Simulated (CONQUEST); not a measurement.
## Run report: PbTe, density-of-states run

The run: density-of-states run of PbTe (Fm-3m, 4 atoms in the cell). Method and program: Kohn-Sham DFT of a periodic cell, LDA-VWN, PseudoDojo NC LDA, no spin polarisation (CONQUEST 1.3).

The structure derives from an entry of the Crystallography Open Database. The geometry was changed: volume scaled by 1.15.

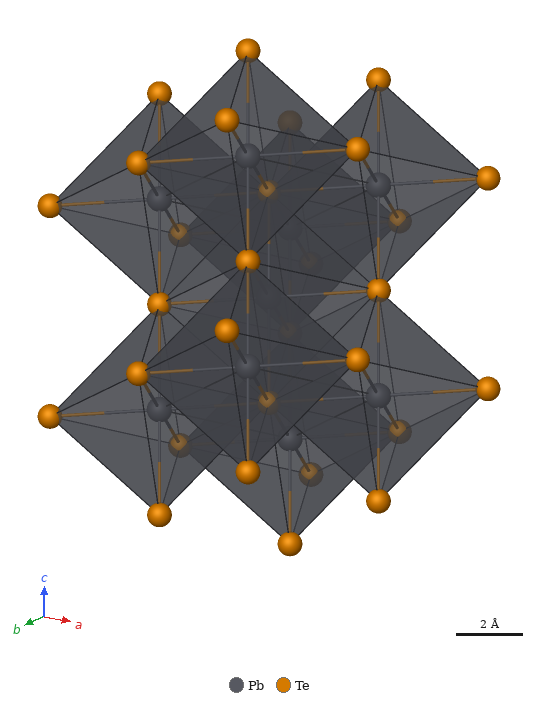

*The structure (polyhedral view of the cell of the calculation, seen at an oblique angle; polyhedra are completed across the faces of the cell).*

**Input file**
```
IO.Title TePb
IO.Coordinates coords.dat
IO.FractionalAtomicCoords F
IO.Iprint 2
IO.Iprint_init 1
General.NumberOfSpecies 2
General.PseudopotentialType hamann
General.DistanceUnits A
General.FunctionalType -1007
General.DifferentFunctional T
AtomMove.TypeOfRun static
AtomMove.FullStress T
Grid.GridCutoff 120
DM.SolutionMethod diagon
Diag.MPMesh T
Diag.GammaCentred T
Diag.MPMeshX 6
Diag.MPMeshY 6
Diag.MPMeshZ 4
Diag.kT 0.00099223
minE.SCTolerance 1e-6
SC.MaxIters 100
IO.AtomChargeOutput T
General.PartitionMethod Hilbert
IO.writeDOS T
IO.write_proj_DOS T
%block ChemicalSpeciesLabel
1 207.200 Pb
2 127.600 Te
%endblock
```

Run on 1 thread of AMD EPYC (Zen 5), 176 GiB of memory available, shared host.

Run as:
```bash
Conquest, then PostProcessCQ with the Process lines added to Conquest_input
```

**What the program printed**
```
Simulation cell dimensions:     4.7872 A  x     4.7872 A  x     6.7702 A

      Atomic coordinates (A )
         Atom         X         Y         Z  Species
            1    0.0000    0.0000    0.0000        1
            2    4.5233    4.5233    6.3969        1
            3    0.0000    0.0000    6.3969        2
            4    4.5233    4.5233    0.0000        2

         Monkhorst-Pack mesh:   6 x   6 x   4 gamma-centred
        This calculation includes non-local pseudopotentials,
         with a maximum core radius of      7.45175116

    Job title: TePb
    Job to be run: static calculation

    Ground state search:
      Support functions represented with PAO basis
      1:1 PAO to SF mapping
      Non-spin-polarised electrons
      Solving for the K matrix using diagonalisation
      Using Fermi-Dirac smearing

    Integration grid size:     48 x   48 x   64

    Integration grid spacing:  0.100 A  x 0.100 A  x 0.106 A

    Number of species:  2
    --------------------------------------------------------
    |   #  mass (au)  Charge (e)  SF Rad (A )  NSF  Label  |
    --------------------------------------------------------
    |   1    207.200      14.000        4.126   18  Pb     |
    |   2    127.600      16.000        3.808   18  Te     |
    --------------------------------------------------------
          SCF tolerance:                 0.00000100
          SCF iterations:               100

    LibXC version:  6. 2. 2
    Using the LDA functional Slater exchange
    Using the LDA functional Vosko, Wilk & Nusair (VWN5)

           radial cut-off to be used is taken to be max PAO cut-off radius for this species:    7.451751

           greatest ang. mom. for making density from PAOs:  2

           radial cut-off to be used is taken to be max PAO cut-off radius for this species:    6.869827

           greatest ang. mom. for making density from PAOs:  2
    Minimum blocs/proc is     2304. Maximum blocs/proc is     2304
    set_atom_dens: In set_atomic_density, electrons :      60.000000000000
 matrix_size & matrix_size_padH =           72          72

    Screened ion int: energy:    -262.852210616221 Ha

    new_SC_potl: Starting.  Tolerance:  0.10000E-05

    PulayMixSC: Starting Pulay mixing, A_up =  0.500 A_dn =  0.500
    PulayMixSC: Spin non-polarised calculation.
          Harris-Foulkes Energy            :      -349.835674590106294 Ha
          (TS=0 as O(N) or entropic contribution is negligible)
          DFT Total Energy                 :      -349.781940815815233 Ha
          Total number of electrons        :        59.999999999998245
    PulayMixSC: Pulay iteration     1 residual:              0.11544E-02
          Harris-Foulkes Energy            :      -349.813019500268410 Ha
          (TS=0 as O(N) or entropic contribution is negligible)
          DFT Total Energy                 :      -349.807394178239292 Ha
          Total number of electrons        :        60.000045924164532
    PulayMixSC: Pulay iteration     2 residual:              0.42481E-03
          Harris-Foulkes Energy            :      -349.810764593658860 Ha
          (TS=0 as O(N) or entropic contribution is negligible)
          DFT Total Energy                 :      -349.810416699026234 Ha
          Total number of electrons        :        60.000069189678918
    PulayMixSC: Pulay iteration     3 residual:              0.14061E-03
          Harris-Foulkes Energy            :      -349.810557459335769 Ha
          (TS=0 as O(N) or entropic contribution is negligible)
          DFT Total Energy                 :      -349.810549965373582 Ha
          Total number of electrons        :        60.000089974022124
    PulayMixSC: Pulay iteration     4 residual:              0.36085E-04
          Harris-Foulkes Energy            :      -349.810553817978700 Ha
          (TS=0 as O(N) or entropic contribution is negligible)
          DFT Total Energy                 :      -349.810553564306417 Ha
          Total number of electrons        :        60.000097088872401
    PulayMixSC: Pulay iteration     5 residual:              0.54034E-05
          Harris-Foulkes Energy            :      -349.810553818952826 Ha
          (TS=0 as O(N) or entropic contribution is negligible)
          DFT Total Energy                 :      -349.810553644788854 Ha
          Total number of electrons        :        60.000098813814894
    PulayMixSC: Pulay iteration     6 residual:              0.22489E-05
          Harris-Foulkes Energy            :      -349.810553750539668 Ha
          (TS=0 as O(N) or entropic contribution is negligible)
          DFT Total Energy                 :      -349.810553750508348 Ha
          Total number of electrons        :        60.000098630891671
    PulayMixSC: Pulay iteration     7 residual:              0.78030E-07
    PulayMixSC: Reached SCF tolerance of  0.78030E-07 after      7 iterations
      | Number of electrons      =        60.000099
      |* band energy as 2Tr[K.H] =       -52.762520154908358 Ha
      |  screened ion-ion energy =      -262.852210616221043 Ha
      |  Ha correction           =         1.108518966309377 Ha
      |  XC correction           =       -35.304341605450247 Ha
      |* Harris-Foulkes energy   =      -349.810553750539668 Ha
      |* DFT total energy        =      -349.810553750508348 Ha
      |  estimated accuracy      =        -0.000000000031321 Ha
    get_E_and_F: Change in energy during last step of electronic optimisation:  0.68413E-07

    BIBLIOGRAPHY: Please consider citing the following references in the conquest.bib file

    CONQUEST:         Bowler2002pt, Miyazaki2004, Nakata2020
    Basis:            Bowler2019
    DM:               Bowler:2006xr
    Pseudopotentials: Hamann2013, Bowler2019
    XC references from LibXC:
      P. A. M. Dirac.,  Math. Proc. Cambridge Philos. Soc. 26, 376 (1930)

    Warnings written to file Conquest_warnings; please check
```

**File coords.dat**
```
    4.7872330410     0.0000000000     0.0000000000
    0.0000000000     4.7872330410     0.0000000000
    0.0000000000     0.0000000000     6.7701698930
4
  0.0000000000   0.0000000000   0.0000000000 1 T T T
  2.3936165205   2.3936165205   3.3850849465 1 T T T
  0.0000000000   0.0000000000   3.3850849465 2 T T T
  2.3936165205   2.3936165205   0.0000000000 2 T T T
```

**File PostProcessCQ.log**
```
CONQUEST charge density conversion and STM image simulation

D. R. Bowler (UCL) and A. Nakata (NIMS)

  Creating projected density of states (pDOS); also generating DOS

  Calculating density of states (DOS)
    Reading k-points from eigenvalues file, not setting from input file
    Fermi level:     -0.16319 Ha   (=    -4.441 eV)
  Reading bands between   -0.100E+13Ha and    0.100E+13Ha
  Bands     1 to    72 were written out by CONQUEST
  DOS lower limit set by user:     -0.96320 Ha
  DOS upper limit set by user:      0.33680 Ha
  Sigma set by user:     0.005000 Ha
  Dividing DOS into   501 bins of width     0.002680 Ha
 iDOS_low is    9.9999999730001736
  DOS between      -0.983 Ha and Ef integrates to       40.000 electrons
  DOS between      -0.983 Ha and       0.357 Ha integrates to       76.969 electrons

  Calculating projected density of states (DOS)
    Resolving in l
    Producing pDOS for all atoms in cell
  Opening block file: hilbert_make_blk.dat
  Original run on        1 processors
  Results of integrating pDOS between      -0.983 and       0.357 Ha (electrons per atom).
       Atom       Total        l=0        l=1        l=2
          1      13.652      1.950      1.517     10.185
          2      13.652      1.950      1.517     10.185
          3       6.348      1.923      4.324      0.101
          4       6.348      1.923      4.324      0.101
  Integrated pDOS:      40.000 electrons
```

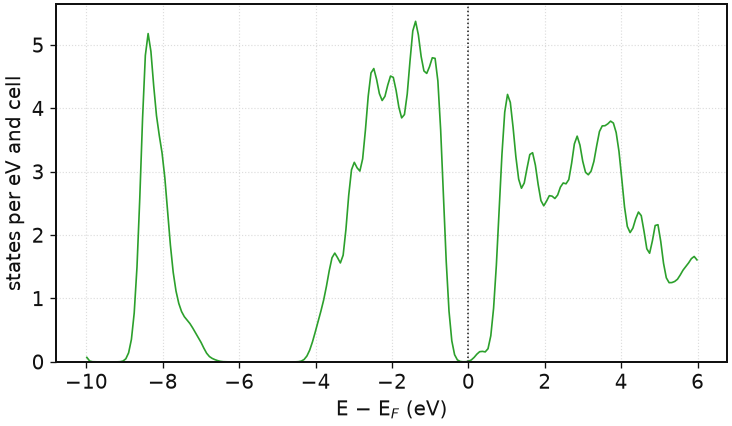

*Density of states from the levels on the mesh of the run, whose fine structure reflects that mesh, with energies from the Fermi level of the run.*

At the top of the window the curve may fall because the computed bands end.

**Results in brief**

```csv
quantity,value
outcome,converged
space group (tolerance 0.01 Å),Fm-3m (225)
electrons treated,60
free energy,−9518.8301 eV
Fermi energy of the self-consistent step,−4.441 eV
gap on the k-point mesh,0.91 eV
wall time,24 s
peak memory,0.58 GiB
```

Settings chosen away from the usual ones: General.PartitionMethod set to Hilbert. Further notes kept with the run: read_and_write: Functional in input file differs to pseudopotential but proceeding: -1007 -1012. Points of doubt noted for this run: output prints bohr positions as angstrom. Spin–orbit coupling is left out, which matters for Pb.
